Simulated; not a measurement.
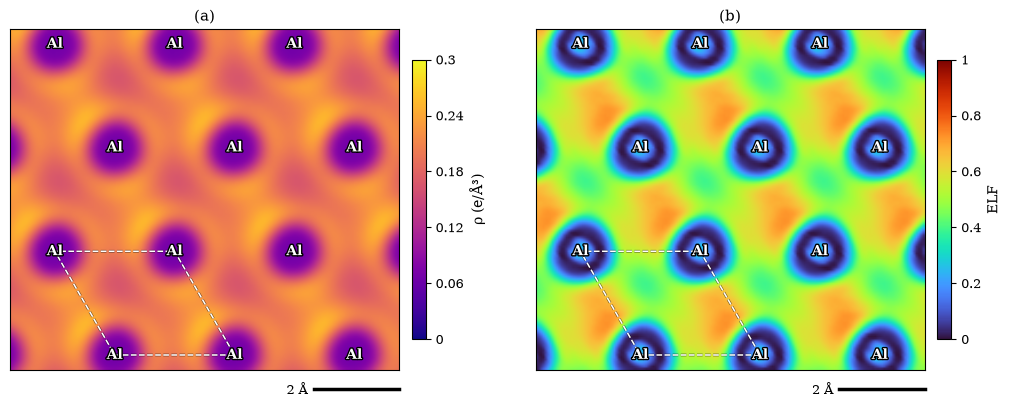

Figure. TiAl. (a) valence pseudo-density; (b) ELF on the (010) plane of the conventional cell.

Space group Pm; a structure from a database of computed crystals, not necessarily the ambient phase; changed on purpose from its base cell (mode 4 frozen in at -0.240 Å, equal normal strain along x, y and z +0.0000); not relaxed (largest force 0.8 eV/Å); computed without spin polarisation.

Method: DFT LDA, scalar-relativistic, plane waves, PAW.

In a PAW calculation such maps are meaningful between the atoms, not at the nuclei.

Question: Interpret the plot.

Answer: Atoms in the plane: Al. Al–Al (2.81 Å): ρ at the midpoint is about 0.22 e/Å³; the ELF peaks at about 0.70 between the atoms. Between the atoms the lowest density in this plane is 0.17 e/Å³.

Question: Metal or insulator at this level of theory?

Answer: It is gapless in this calculation (a metal or semimetal).

Cost: the LDA single point behind this (2 atoms in its input) took 27 s on one thread of Intel Xeon 6975P-C (Granite Rapids), with a peak memory of 0.9 GiB. The host was shared, so the time is rough. The program was a development build.
